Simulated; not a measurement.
# Bands of CaC₂ along high-symmetry lines

CaC₂ in the trigonal space group R3̄m; a = 3.769 Å and c = 11.566 Å. The bands below were calculated with the LDA functional (a plane-wave cutoff of 1116 eV and 9 × 9 × 9 k-points). Dots are the computed points. Zero is the top of the valence band.

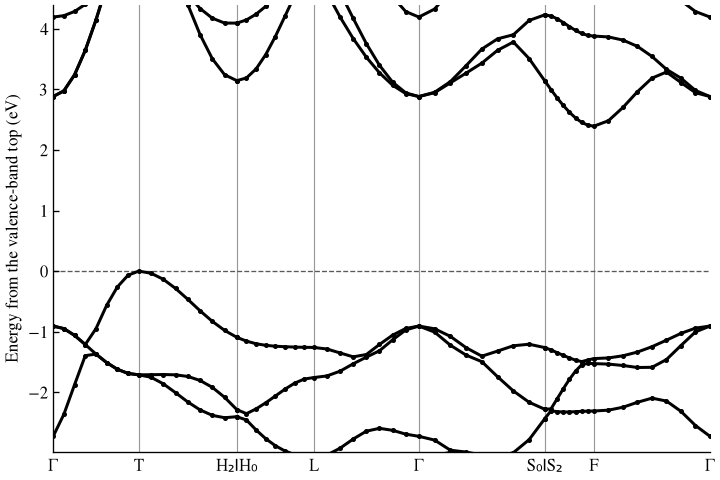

Along this path the valence-band top lies at T and the conduction-band bottom at F. That makes an indirect gap of 2.39 eV. Vertical transitions start at 3.79 eV, at Γ. Gaps from LDA tend to fall short of measured ones, often by a third or more. The run says nothing on whether this crystal structure is the stable one.

| point | highest filled (eV) | lowest empty (eV) | difference (eV) |
| --- | --- | --- | --- |
| Γ | −0.91 | 2.88 | 3.79 |
| T | 0.00 | 5.72 | 5.72 |
| H₂ | −1.09 | 3.14 | 4.24 |
| H₀ | −1.09 | 3.14 | 4.24 |
| L | −1.26 | 4.94 | 6.20 |
| S₀ | −1.26 | 3.14 | 4.40 |
| S₂ | −1.26 | 3.14 | 4.40 |
| F | −1.44 | 2.39 | 3.84 |

Some of these levels lie outside the frame of the plot.

Run times and hardware (LDA, CaC2, 3 atoms, k-mesh 9×9×9, cutoff 1115.7 eV), all on 4 threads of Arm Neoverse V1, shared host:

| run | dense mesh | wall time |
| --- | --- | --- |
| relaxation of atoms | – | 6.3 s |
| SCF, dense-mesh levels and bands, from a saved state | 12×12×12 | 9.4 s |
